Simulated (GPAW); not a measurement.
**Cost against accuracy in the optics of AlAs**

Settings are changed, step by step, from a base run on AlAs.

Calculated with GPAW 26.7.0; DFT, PBE, plane-wave PAW (GPAW data sets), scalar-relativistic, RPA, optical limit.

### 1. The starting structure

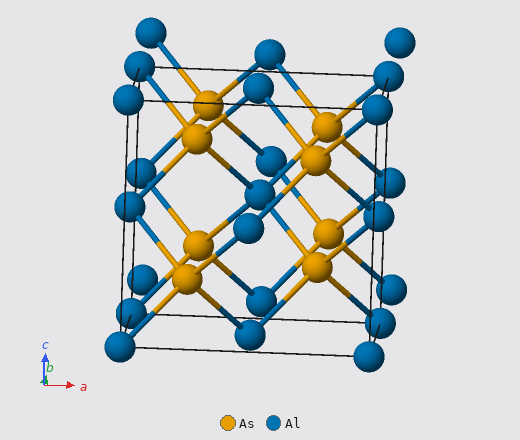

The cell as given, slightly off an axis (arsenic orange, aluminium blue). 1×2×1 cells are drawn. This picture shows the conventional cell, with its axes. Bonds to atoms that aren't drawn are left out. Some periodic images of atoms are drawn too.

Coordinates:

```cif
data_structure
_symmetry_space_group_name_H-M 'P 1'
_symmetry_Int_Tables_number 1
_cell_length_a 4.0028
_cell_length_b 4.0028
_cell_length_c 4.0028
_cell_angle_alpha 60.000
_cell_angle_beta 60.000
_cell_angle_gamma 60.000
_cell_volume 45.35
loop_
_atom_site_label
_atom_site_type_symbol
_atom_site_fract_x
_atom_site_fract_y
_atom_site_fract_z
_atom_site_occupancy
As1 As 0.75000 0.75000 0.75000 1
Al2 Al 0.00000 0.00000 0.00000 1
```

### 2. Dielectric function, RPA

Local fields let the induced charge screen the field inside the cell, which as a rule lowers ε, most along directions where the density is uneven.

File df.py:

```python
from gpaw.response.df import DielectricFunction

df = DielectricFunction('full.gpw', frequencies={'type': 'nonlinear', 'domega0': 0.03, 'omega2': 8},
                        ecut=50,
                        eta=0.15,
                        nbands=27,
                        txt='df.txt')
for direction in ['x']:
    df.get_dielectric_function(xc='RPA', direction=direction, filename=f'df_{direction}.csv')
```

Started as:

```sh
OMP_NUM_THREADS=1 python df.py
```

Numbers of over 12 decimals in the logs are rounded to 6 here.

Output:

```text
Using integrator: PointIntegrator
NonLinearFrequencyDescriptor(from 0.000 to 47.973 eV, 460 points)
Nonperiodic BCs:  [False False False]
Using integrator: PointIntegrator
NonLinearFrequencyDescriptor(from 0.000 to 47.973 eV, 460 points)
Nonperiodic BCs:  [False False False]

Calculating chi0 body with:
    Ground state adapter containing:
    Number of spins: 1
    Number of kpoints: 1331
    Number of irreducible kpoints: 56
    Number of completely occupied states: 4
    Number of partially occupied states: 4

    Linear response parametrization:
    q_c: [0.0, 0.0, 0.0]
[...]
Calculating chi0 optical extensions with:
    Ground state adapter containing:
    Number of spins: 1
    Number of kpoints: 1331
    Number of irreducible kpoints: 56
    Number of completely occupied states: 4
    Number of partially occupied states: 4

    Linear response parametrization:
    Number of frequency points: 460
    Planewave cutoff: 50.0
    Number of bands: 27
    Number of planewaves: 27
    Broadening (eta): 0.15
Integrating chi0 head and wings.

Symmetries of q_c:
    Direct symmetries (Uq -> q): 24
    Indirect symmetries (TUq -> q): 24
In total 48 allowed symmetries.

56 groups of equivalent kpoints. 95.792637% reduction.

Integral kind: spectral function wings
```

Elapsed: 3.6 s, on 1 thread of Intel Xeon 6975P-C (Granite Rapids), shared host; peak memory 0.22 GiB.

Numbers from this step:

```
electronic dielectric constant ε∞, mean over x, y and z (by symmetry where fewer were run) : 8.812
main peak of Im epsilon, first axis                                                        : 4.255 eV
```

Values under the direct gap are tails of Lorentzian lines. Im ε, E ∥ x against photon energy; read off at these points:

```csv
photon energy (eV),"Im ε, E ∥ x"
0.0,0
1.0,0.155
2.0,1.02
3.0,7.27
4.0,17.3
4.2,22.4
5.0,14.1
6.0,5.85
7.0,4.80
8.0,3.04
9.0,2.13
10.0,1.77
11.0,1.03
12.0,0.668
13.0,0.439
```

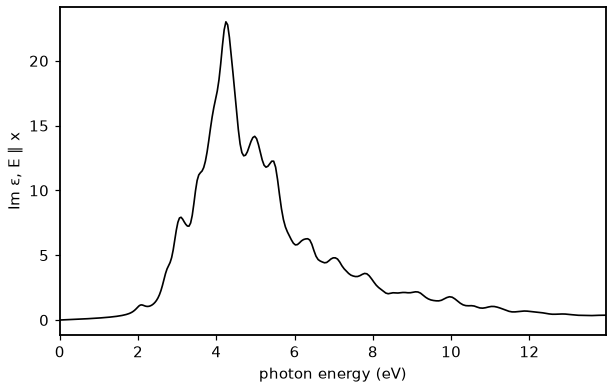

Im ε, E ∥ x, plotted against photon energy.

The Im ε, E ∥ x has its highest peak at 4.24 eV. 

### 3. Scissors of 0.4 eV

A scissors shift moves all empty bands up rigidly, as a cheap stand-in for the quasiparticle correction.

Changes to df.py since step 2:

```diff
@@ -6,2 +6,3 @@
                         nbands=27,
+                        eshift=0.4,
                         txt='df.txt')
```

Started as:

```sh
OMP_NUM_THREADS=1 python df.py
```

Output:

```text
Using integrator: PointIntegrator
NonLinearFrequencyDescriptor(from 0.000 to 47.973 eV, 460 points)
Nonperiodic BCs:  [False False False]
Using integrator: PointIntegrator
NonLinearFrequencyDescriptor(from 0.000 to 47.973 eV, 460 points)
Nonperiodic BCs:  [False False False]

Calculating chi0 body with:
    Ground state adapter containing:
    Number of spins: 1
    Number of kpoints: 1331
    Number of irreducible kpoints: 56
    Number of completely occupied states: 4
    Number of partially occupied states: 4

    Linear response parametrization:
    q_c: [0.0, 0.0, 0.0]
[...]
Calculating chi0 optical extensions with:
    Ground state adapter containing:
    Number of spins: 1
    Number of kpoints: 1331
    Number of irreducible kpoints: 56
    Number of completely occupied states: 4
    Number of partially occupied states: 4

    Linear response parametrization:
    Number of frequency points: 460
    Planewave cutoff: 50.0
    Number of bands: 27
    Number of planewaves: 27
    Broadening (eta): 0.15
Integrating chi0 head and wings.

Symmetries of q_c:
    Direct symmetries (Uq -> q): 24
    Indirect symmetries (TUq -> q): 24
In total 48 allowed symmetries.

56 groups of equivalent kpoints. 95.792637% reduction.

Integral kind: spectral function wings
```

Wall time 3.4 s (1 thread); peak memory 0.22 GiB.

Read-outs, printed or worked out from the files:

```
electronic dielectric constant ε∞, mean over x, y and z (by symmetry where fewer were run) : 8.189
main peak of Im epsilon, first axis                                                        : 4.655 eV
```

The runs together. The Im ε by photon energy; read off at these points:

```csv
photon energy (eV),base run,scissors of 0.4 eV
0.0,0,0
1.0,0.155,0.110
2.0,1.02,0.375
3.0,7.27,2.44
4.0,17.3,11.4
4.2,22.4,13.7
4.7,12.7,22.6
5.0,14.1,13.8
6.0,5.85,10.1
7.0,4.80,4.71
8.0,3.04,3.38
9.0,2.13,2.10
10.0,1.77,1.50
11.0,1.03,1.07
12.0,0.668,0.634
13.0,0.439,0.450
```

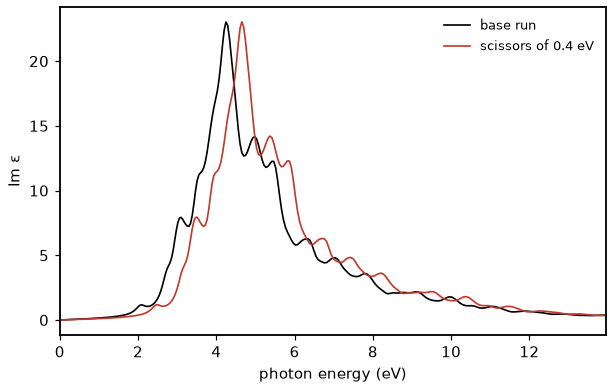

Im ε against photon energy.

ε∞ goes from 8.81 to 8.19 and the main peak goes from 4.25 to 4.66 eV, at about the same cost.

### 4. Scissors of 0.8 eV

Changes to df.py since step 3:

```diff
@@ -6,3 +6,3 @@
                         nbands=27,
-                        eshift=0.4,
+                        eshift=0.8,
                         txt='df.txt')
```

Started as:

```sh
OMP_NUM_THREADS=1 python df.py
```

Output:

```text
Using integrator: PointIntegrator
NonLinearFrequencyDescriptor(from 0.000 to 47.973 eV, 460 points)
Nonperiodic BCs:  [False False False]
Using integrator: PointIntegrator
NonLinearFrequencyDescriptor(from 0.000 to 47.973 eV, 460 points)
Nonperiodic BCs:  [False False False]

Calculating chi0 body with:
    Ground state adapter containing:
    Number of spins: 1
    Number of kpoints: 1331
    Number of irreducible kpoints: 56
    Number of completely occupied states: 4
    Number of partially occupied states: 4

    Linear response parametrization:
    q_c: [0.0, 0.0, 0.0]
[...]
Calculating chi0 optical extensions with:
    Ground state adapter containing:
    Number of spins: 1
    Number of kpoints: 1331
    Number of irreducible kpoints: 56
    Number of completely occupied states: 4
    Number of partially occupied states: 4

    Linear response parametrization:
    Number of frequency points: 460
    Planewave cutoff: 50.0
    Number of bands: 27
    Number of planewaves: 27
    Broadening (eta): 0.15
Integrating chi0 head and wings.

Symmetries of q_c:
    Direct symmetries (Uq -> q): 24
    Indirect symmetries (TUq -> q): 24
In total 48 allowed symmetries.

56 groups of equivalent kpoints. 95.792637% reduction.

Integral kind: spectral function wings
```

Wall time 3.4 s (1 thread); peak memory 0.22 GiB.

Numbers from this step:

- electronic dielectric constant ε∞, mean over x, y and z (by symmetry where fewer were run): 7.663
- main peak of Im epsilon, first axis: 5.053 eV

The runs together. The Im ε by photon energy; read off at these points:

```csv
photon energy (eV),base run,scissors of 0.8 eV
0.0,0,0
1.0,0.155,0.0823
2.0,1.02,0.235
3.0,7.27,1.09
4.0,17.3,7.51
4.2,22.4,8.40
5.0,14.1,22.5
6.0,5.85,12.2
7.0,4.80,6.21
8.0,3.04,4.30
9.0,2.13,2.42
10.0,1.77,2.13
11.0,1.03,1.40
12.0,0.668,0.994
13.0,0.439,0.607
```

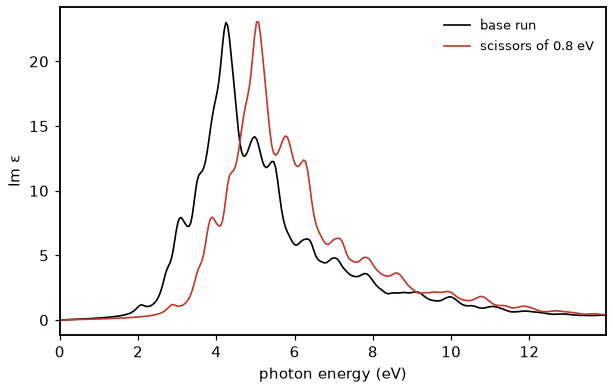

Im ε, plotted against photon energy.

ε∞ goes from 8.81 to 7.66 and the main peak goes from 4.25 to 5.05 eV, at about the same cost.

### 5. Scissors of 1.2 eV

Changes to df.py since step 4:

```diff
@@ -6,3 +6,3 @@
                         nbands=27,
-                        eshift=0.8,
+                        eshift=1.2,
                         txt='df.txt')
```

Started as:

```sh
OMP_NUM_THREADS=1 python df.py
```

Output:

```text
Using integrator: PointIntegrator
NonLinearFrequencyDescriptor(from 0.000 to 47.973 eV, 460 points)
Nonperiodic BCs:  [False False False]
Using integrator: PointIntegrator
NonLinearFrequencyDescriptor(from 0.000 to 47.973 eV, 460 points)
Nonperiodic BCs:  [False False False]

Calculating chi0 body with:
    Ground state adapter containing:
    Number of spins: 1
    Number of kpoints: 1331
    Number of irreducible kpoints: 56
    Number of completely occupied states: 4
    Number of partially occupied states: 4

    Linear response parametrization:
    q_c: [0.0, 0.0, 0.0]
[...]
Calculating chi0 optical extensions with:
    Ground state adapter containing:
    Number of spins: 1
    Number of kpoints: 1331
    Number of irreducible kpoints: 56
    Number of completely occupied states: 4
    Number of partially occupied states: 4

    Linear response parametrization:
    Number of frequency points: 460
    Planewave cutoff: 50.0
    Number of bands: 27
    Number of planewaves: 27
    Broadening (eta): 0.15
Integrating chi0 head and wings.

Symmetries of q_c:
    Direct symmetries (Uq -> q): 24
    Indirect symmetries (TUq -> q): 24
In total 48 allowed symmetries.

56 groups of equivalent kpoints. 95.792637% reduction.

Integral kind: spectral function wings
```

Elapsed: 3.7 s, on 1 thread; peak memory 0.22 GiB.

Read-outs, printed or worked out from the files:

```
electronic dielectric constant ε∞, mean over x, y and z (by symmetry where fewer were run) : 7.217
main peak of Im epsilon, first axis                                                        : 5.455 eV
```

The runs together. Im ε against photon energy; read off at these points:

```csv
photon energy (eV),base run,scissors of 1.2 eV
0.0,0,0
1.0,0.155,0.0637
2.0,1.02,0.167
3.0,7.27,0.571
4.0,17.3,4.37
4.2,22.4,7.29
5.0,14.1,13.8
5.5,11.9,22.6
6.0,5.85,13.1
7.0,4.80,7.00
8.0,3.04,4.51
9.0,2.13,3.65
10.0,1.77,2.17
11.0,1.03,1.63
12.0,0.668,0.951
13.0,0.439,0.702
```

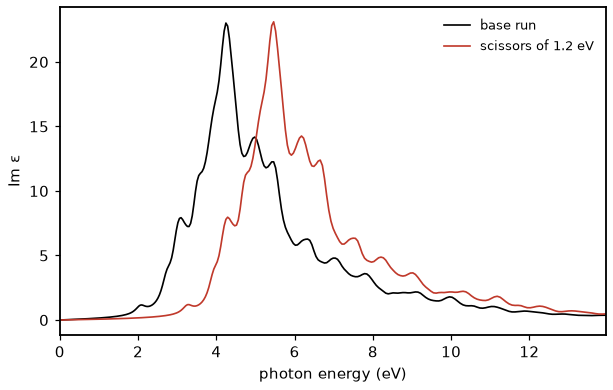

Im ε against photon energy.

ε∞ goes from 8.81 to 7.22 and the main peak goes from 4.25 to 5.46 eV, at about the same cost.

### 6. Scissors of 1.6 eV

Changes to df.py since step 5:

```diff
@@ -6,3 +6,3 @@
                         nbands=27,
-                        eshift=1.2,
+                        eshift=1.6,
                         txt='df.txt')
```

Started as:

```sh
OMP_NUM_THREADS=1 python df.py
```

Output:

```text
Using integrator: PointIntegrator
NonLinearFrequencyDescriptor(from 0.000 to 47.973 eV, 460 points)
Nonperiodic BCs:  [False False False]
Using integrator: PointIntegrator
NonLinearFrequencyDescriptor(from 0.000 to 47.973 eV, 460 points)
Nonperiodic BCs:  [False False False]

Calculating chi0 body with:
    Ground state adapter containing:
    Number of spins: 1
    Number of kpoints: 1331
    Number of irreducible kpoints: 56
    Number of completely occupied states: 4
    Number of partially occupied states: 4

    Linear response parametrization:
    q_c: [0.0, 0.0, 0.0]
[...]
Calculating chi0 optical extensions with:
    Ground state adapter containing:
    Number of spins: 1
    Number of kpoints: 1331
    Number of irreducible kpoints: 56
    Number of completely occupied states: 4
    Number of partially occupied states: 4

    Linear response parametrization:
    Number of frequency points: 460
    Planewave cutoff: 50.0
    Number of bands: 27
    Number of planewaves: 27
    Broadening (eta): 0.15
Integrating chi0 head and wings.

Symmetries of q_c:
    Direct symmetries (Uq -> q): 24
    Indirect symmetries (TUq -> q): 24
In total 48 allowed symmetries.

56 groups of equivalent kpoints. 95.792637% reduction.

Integral kind: spectral function wings
```

Wall time 3.6 s (1 thread); peak memory 0.22 GiB.

Numbers from this step:

```
electronic dielectric constant ε∞, mean over x, y and z (by symmetry where fewer were run) : 6.828
main peak of Im epsilon, first axis                                                        : 5.855 eV
```

The runs together. Table of Im ε by photon energy; read off at these points:

```csv
photon energy (eV),base run,scissors of 1.6 eV
0.0,0,0
1.0,0.155,0.0505
2.0,1.02,0.126
3.0,7.27,0.310
4.0,17.3,1.30
4.2,22.4,2.45
5.0,14.1,8.48
5.9,6.29,22.6
6.0,5.85,20.0
7.0,4.80,12.3
8.0,3.04,6.18
9.0,2.13,3.63
10.0,1.77,2.10
11.0,1.03,1.72
12.0,0.668,1.15
13.0,0.439,0.783
```

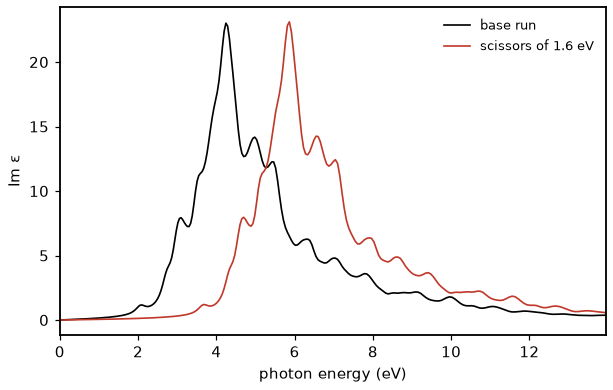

Im ε, plotted against photon energy.

ε∞ goes from 8.81 to 6.83 and the main peak goes from 4.25 to 5.86 eV, at about the same cost.

### 7. Scissors of 2 eV

Changes to df.py since step 6:

```diff
@@ -6,3 +6,3 @@
                         nbands=27,
-                        eshift=1.6,
+                        eshift=2.0,
                         txt='df.txt')
```

Started as:

```sh
OMP_NUM_THREADS=1 python df.py
```

Output:

```text
Using integrator: PointIntegrator
NonLinearFrequencyDescriptor(from 0.000 to 47.973 eV, 460 points)
Nonperiodic BCs:  [False False False]
Using integrator: PointIntegrator
NonLinearFrequencyDescriptor(from 0.000 to 47.973 eV, 460 points)
Nonperiodic BCs:  [False False False]

Calculating chi0 body with:
    Ground state adapter containing:
    Number of spins: 1
    Number of kpoints: 1331
    Number of irreducible kpoints: 56
    Number of completely occupied states: 4
    Number of partially occupied states: 4

    Linear response parametrization:
    q_c: [0.0, 0.0, 0.0]
[...]
Calculating chi0 optical extensions with:
    Ground state adapter containing:
    Number of spins: 1
    Number of kpoints: 1331
    Number of irreducible kpoints: 56
    Number of completely occupied states: 4
    Number of partially occupied states: 4

    Linear response parametrization:
    Number of frequency points: 460
    Planewave cutoff: 50.0
    Number of bands: 27
    Number of planewaves: 27
    Broadening (eta): 0.15
Integrating chi0 head and wings.

Symmetries of q_c:
    Direct symmetries (Uq -> q): 24
    Indirect symmetries (TUq -> q): 24
In total 48 allowed symmetries.

56 groups of equivalent kpoints. 95.792637% reduction.

Integral kind: spectral function wings
```

Wall time 4 s (1 thread); peak memory 0.22 GiB.

Numbers from this step:

| Quantity | Value |
| --- | --- |
| electronic dielectric constant ε∞, mean over x, y and z (by symmetry where fewer were run) | 6.490 |
| main peak of Im epsilon, first axis | 6.254 eV |

The runs together. Im ε against photon energy; read off at these points:

```csv
photon energy (eV),base run,scissors of 2 eV
0.0,0,0
1.0,0.155,0.0409
2.0,1.02,0.0980
3.0,7.27,0.214
4.0,17.3,1.06
4.2,22.4,1.10
5.0,14.1,7.28
6.0,5.85,17.4
6.2,6.15,22.5
7.0,4.80,14.2
8.0,3.04,5.98
9.0,2.13,4.89
10.0,1.77,3.14
11.0,1.03,2.21
12.0,0.668,1.84
13.0,0.439,1.08
```

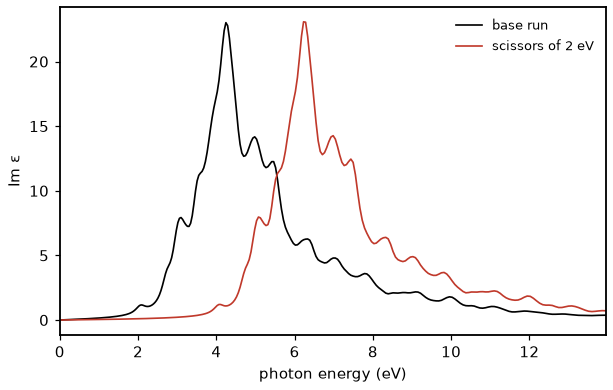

Im ε, plotted against photon energy.

ε∞ goes from 8.81 to 6.49 and the main peak goes from 4.25 to 6.25 eV, at about the same cost.

### 8. Runs side by side

Times are for 1 thread of Intel Xeon 6975P-C (Granite Rapids), shared host. Results by setting:

```csv
no.,run,"electronic dielectric constant ε∞, mean over x, y and z (by symmetry where fewer were run)","main peak of Im epsilon, first axis (eV)",time,memory (GiB)
1,"dielectric function, RPA",8.812,4.255,3.6 s,0.22
2,scissors of 0.4 eV,8.189,4.655,3.4 s,0.22
3,scissors of 0.8 eV,7.663,5.053,3.4 s,0.22
4,scissors of 1.2 eV,7.217,5.455,3.7 s,0.22
5,scissors of 1.6 eV,6.828,5.855,3.6 s,0.22
6,scissors of 2 eV,6.490,6.254,4 s,0.22
```

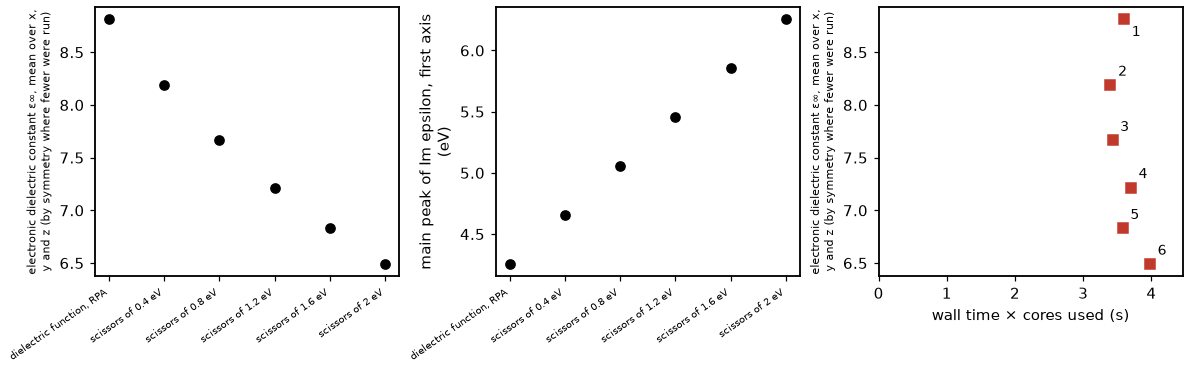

The series as plots; the last panel sets the first result against cost, with the runs numbered as in the table.

### 9. Outcome

```json
{
  "electronic dielectric constant ε∞, mean over x, y and z (by symmetry where fewer were run) (RPA)": "8.81",
  "main peak of Im epsilon, first axis": "4.25 eV"
}
```

ε∞ moves most in “scissors of 2 eV” (-26 %), “scissors of 1.6 eV” (-23 %) and “scissors of 1.2 eV” (-18 %). Local fields change the static value along x from 9.86 to 8.81 (-11 %). Across the runs of step 8 the electronic dielectric constant ε∞, mean over x, y and z (by symmetry where fewer were run) runs from 6.49 (scissors of 2 eV) to 8.81 (dielectric function, RPA). Excitons and phonon-assisted transitions are missing; PBE gaps are as a rule too small, which pulls the onset down and ε∞ up. The sum runs over mesh points, so small or evenly spaced maxima can still be ripples of the mesh.

[Machine, clock and banner lines and Python warnings are left out of the logs.]

[Logs are printed without paths, hosts, clocks, repeated set-up lines and the standing remarks that a program may print on its own settings, such as how far it seeks lower states.]

[Hosts, paths, dates, database ids (printed as entryN), source tags and the programs' standing remarks are cut or masked in the printed files.]
